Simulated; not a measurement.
GdFe$_{4}$B: molecular dynamics (part 1 of 7)

The run: molecular dynamics of GdFe$_{4}$B (disordered cell, 18 atoms in the cell). Method and program: DFT PBE, scalar-relativistic, plane waves, PAW, spin-polarised.

The structure derives from a Materials Project entry. It belongs to a series of runs on one base structure; here: melt, thermostat set to 2040 K. Figures and captions count atoms from 1; the log counts them from 0 in places.

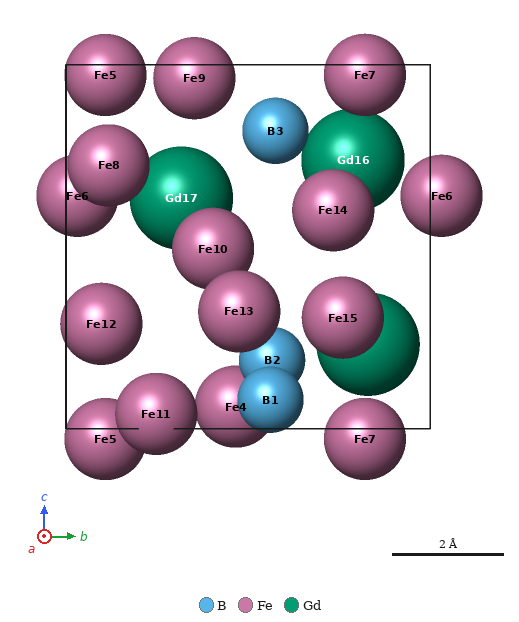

Figure 1. The structure as given in the input (spheres-only view of the cell of the calculation, along the a axis; atoms are numbered from 1 in the order of the input). An atom can appear more than once, as a periodic image.

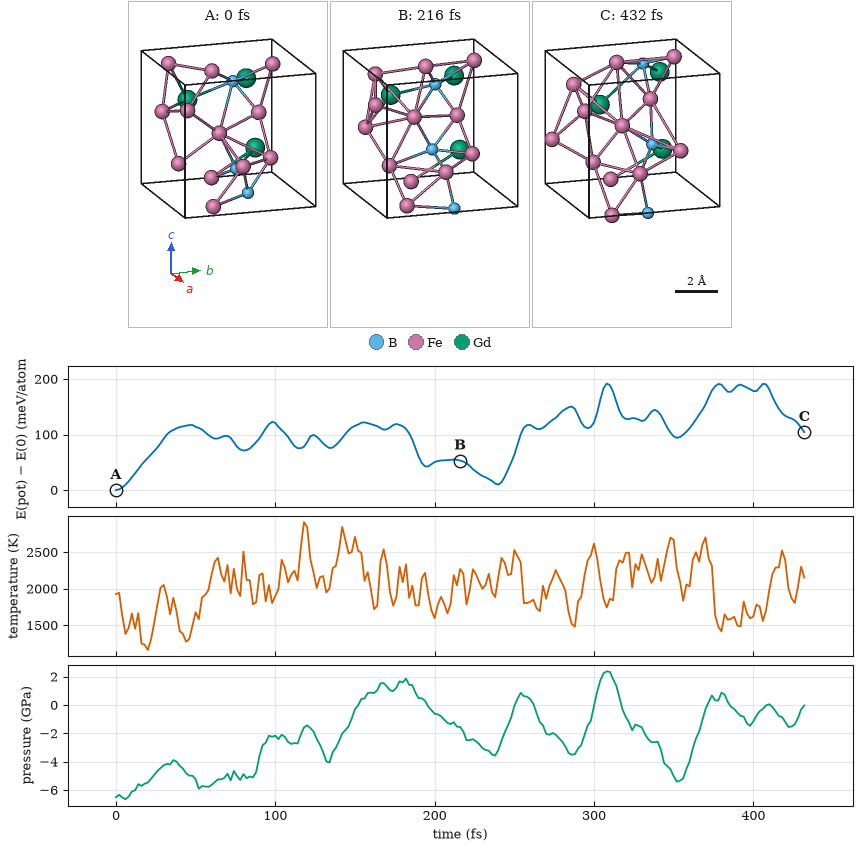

Figure 2. Frames of the molecular dynamics (ball-and-stick, simulation cell, seen slightly off an axis) above the curves, on which the letters mark them. The trajectory kept here has 217 frames over 432 fs. The temperature starts at 1927 K, ranges from 1162 to 2912 K and averages 2075 K over the second half. The potential energy ends 104.3 meV/atom above its first value. With the common drift removed, the root-mean-square displacement is 0.88 Å, and Fe6 has moved furthest (1.65 Å).

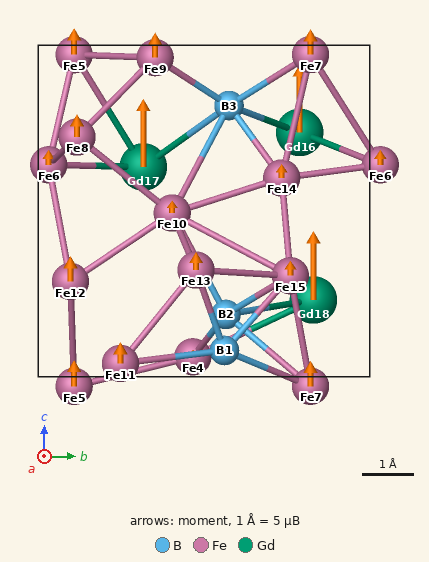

Figure 3. Magnetic moments of the sites as orange arrows (ball-and-stick view of the cell of the calculation, along the a axis; atoms are numbered from 1 in the order of the input); small moments hardly show. The run is collinear, so the axis drawn is arbitrary. Site moments: Gd18 (6.86 μB); Gd16 (6.78 μB); Gd17 (6.77 μB); Fe5 (2.64 μB); Fe7 (2.54 μB); Fe12 (2.53 μB); Fe9 (2.49 μB), among others. They are counted near the atoms and needn't add up to the moment of the cell.

These pictures come from the run below.

**Input file**
```yaml
crystal:
  lattice:
    - [6.6041706097, 0.0, 0.0]
    - [0.0, 6.6041706097, 0.0]
    - [0.0, 0.0, 6.6041706097]
  atoms:
    - { symbol: B, position: [0.7622144093, 0.5614441569, 0.0796477001], spin: 0.15 }
    - { symbol: B, position: [0.4808414542, 0.5660006715, 0.1882876857], spin: 0.15 }
    - { symbol: B, position: [0.3747643945, 0.575193196, 0.8181947923], spin: 0.15 }
    - { symbol: Fe, position: [0.2145706227, 0.4659944726, 1.0606176633], spin: 2.188 }
    - { symbol: Fe, position: [0.300401991, 0.1081498408, -0.0284869988], spin: 2.188 }
    - { symbol: Fe, position: [0.3867150246, 1.0313622107, 0.6395714541], spin: 2.188 }
    - { symbol: Fe, position: [0.551159141, 0.8209657685, 0.9717900065], spin: 2.188 }
    - { symbol: Fe, position: [0.7089562455, 0.116780599, 0.7231672654], spin: 2.188 }
    - { symbol: Fe, position: [0.5632660359, 0.3524861996, 0.9626168638], spin: 2.188 }
    - { symbol: Fe, position: [0.5779924877, 0.4039011342, 0.4941130678], spin: 2.188 }
    - { symbol: Fe, position: [0.9081455272, 0.2478561044, 1.0406601232], spin: 2.188 }
    - { symbol: Fe, position: [0.5625010648, 0.0970314121, 0.2879245726], spin: 2.188 }
    - { symbol: Fe, position: [-0.0938432752, 0.47580388, 0.3221773218], spin: 2.188 }
    - { symbol: Fe, position: [0.4936568409, 0.7339630192, 0.5998860772], spin: 2.188 }
    - { symbol: Fe, position: [0.6836569294, 0.760283054, 0.3050027201], spin: 2.188 }
    - { symbol: Gd, position: [0.0460127422, 0.7882574978, 0.7371647839], spin: 7.465 }
    - { symbol: Gd, position: [0.1104662558, 0.3167569591, 0.6330090858], spin: 7.465 }
    - { symbol: Gd, position: [0.1271320881, 0.8296175741, 0.2320677479], spin: 7.465 }
basis:
  ecutwfc: 420
kpoints:
  mp_grid: { grid: [1, 1, 1] }
hamiltonian:
  xc: pbe
scf:
  occupations: { method: gaussian, width: 0.1 }
  lower_state_search: "off"
  convergence: { dr2_threshold: 1.0e-06 }
output:
  forces: true
  stress: true
  eigenvalues: true
  populations: true
magnetization:
  spin_polarized: true
md:
  timestep: 2.0
  n_steps: 216
  ensemble: nvt_langevin
  friction: 0.04
  temperature: 2040
  initial_velocities: maxwell_boltzmann
  seed: 54386
```

Command:
```bash
dft run input.yaml --threads 8 --pin off --max-ram 14336MiB --backend cpu --events-out ev --progress --plain --runs-dir out
```

**What the program printed**
```
Warning: md: disabling space-group detection — thermal motion breaks the input geometry's symmetry, so no spatial operation reduces the k-mesh or symmetrises the density; time reversal is kept, so that k and −k are solved as one point where they differ and the mesh holds both, and exact exchange and, on two spinor components, a DFT+U term hold to it where the run has them: on two components no moment then forms, and a state that bears one, which a typed moment (crystal.atoms[].spin; refused beside efield: under a hybrid functional) reaches, can lie lower, under hf by electronvolts; crystal.symmetry.detect: false (a key that needs symmetry detection or time reversal refuses this as the deck is read) with time_reversal: false beside it drops time reversal too
Warning: scf.convergence.dr2_threshold = 1e-6 eV is looser than this run's default, which is 1e-7 eV or tighter. The error in the forces grows as the threshold's square root, so leave the key out unless less accurate forces are enough
Warning: output.stress: scf.convergence.dr2_threshold = 1e-6 eV is looser than the 1.8e-9 eV advised for a printed stress (1e-10 eV for each atom of the cell: 18). What an SCF threshold leaves in a stress goes as its square root, and in the free energy as the threshold itself, and one threshold admits the most on a small cell: of the crystals measured, under no hybrid functional and no lock of the moments, on runs that ended without the residual-converged pass, on stresses that held no estimate of that error, the worst erred by over 100 MPa in a component at 1e-7 eV an atom and by under 5 at 1e-10. Set scf.convergence.dr2_threshold to 1.8e-9 eV or tighter. The threshold is an SCF's pass mark: one that does not reach it within its budget of iterations ends unconverged, or closes short of it on a stop that the run arms, and scf.convergence.dr2_threshold's page says what that costs each kind of run
Gd: projections on atomic orbitals take those of the free atom [Kr 4d10] 4f7 5s2 5p6 5d1 6s2, of charge +0.00 (hamiltonian.pseudopotentials.projection_atoms); the dataset's partial waves leave at most 2.5e-4 of an orbital's norm unspanned inside its sphere
Engine: dft, aarch64-unknown-linux-gnu
Pseudopotentials: kind: paw
Pseudopotential: B, paw, valence charge 3, recommended cutoff 420 eV (normal), B.paw
Pseudopotential: Fe, paw, valence charge 16, recommended cutoff 420 eV (normal), Fe.paw
Pseudopotential: Gd, paw, valence charge 18, recommended cutoff 420 eV (normal), Gd.paw
Functional definition: PBE
  parameter kappa = 0.804
  parameter beta = 0.06672455060314922
  exchange = pbe_x(kappa = kappa, mu = beta*pi^2/3)
  correlation = pbe_c(beta = beta)
Crystal: 18 atoms, lattice volume = 288.041 Å³
Basis set: ecut = 420 eV, 5575 PW (Γ), exchange–correlation on 90×90×90 points (8 copies of the dense FFT grid, shifted against one another)
Bands: 183, of which v1, the nominal top of the filled ones, is band 128 counted from 1 (127 counted from 0)
Symmetry: 1 space group operations
k-points: 1
Non-local potential: B, projectors of the file, l = 0: 2, l = 1: 2, l = 2: 1
Non-local potential: Fe, projectors of the file, l = 0: 3, l = 1: 2, l = 2: 3, l = 3: 1
Non-local potential: Gd, projectors of the file, l = 0: 3, l = 1: 2, l = 2: 2, l = 3: 3
PAW form: soft (Blöchl's): semilocal exchange-correlation on the pseudo side does not see the compensation charge
PAW one-centre angular grid: B, 110 points (default); XC on 64 Gauss nodes
PAW one-centre angular grid: Fe, 590 points (default); XC on 64 Gauss nodes
PAW one-centre angular grid: Gd, 590 points (default); XC on 64 Gauss nodes
Initial density: superposition of atomic densities (chi_scale 0.1, normalization cell, long waves kept (reshape's long-wave potential 0.05 eV rms))
Starting moments: Σ|m| = 49.101 μB on 18 of 18 sites
Initial wavefunctions: pseudopotential atomic-orbital guess
Functional: x = pbe(κ = 0.804, μ = 0.2195149727645171), c = pbe(β = 0.06672455060314922)
```

Time and hardware: the PBE dynamics run behind this (18 atoms in its input) took 17 min (wall time) on 8 threads of Arm Neoverse V1, with a peak memory of 0.84 GiB. The host was shared, and the program was a development build.
